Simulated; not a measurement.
# Relaxation around La on the Ca site in CaLa₂S₄

La on the Ca site in CaLa₂S₄, a crystal with space group I4̄2d: neutral, in a supercell of 56 atoms whose total spin moment was set to 1 μB. The atoms were relaxed with PBEsol.

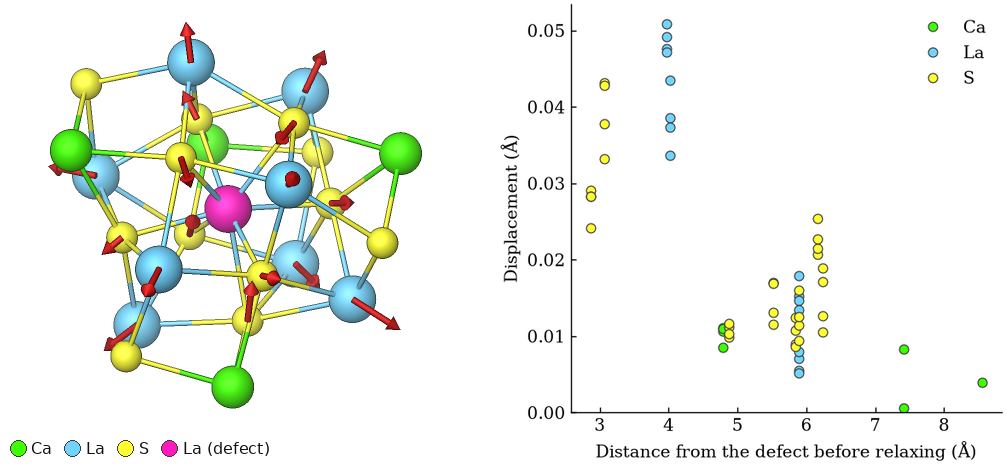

Left: the surroundings of the defect before relaxing, with arrows 29 times as long as the displacements. Right: how far each other atom moves.

The nearest neighbours of the La atom are eight S. Some of them move toward it and others away: S from 2.86–3.06 Å to 2.88–3.03 Å. The largest displacement of another atom is 0.05 Å; beyond 6.0 Å, half the shortest distance between a defect and its periodic image, no atom moves by more than 0.03 Å.

Measured cost: 3.2 min on 4 threads of Arm Neoverse V1, shared host (relaxation of atoms, PBEsol, spin-polarised, Ca7La17S32, 56 atoms, k-mesh 1×1×1, cutoff 420 eV).
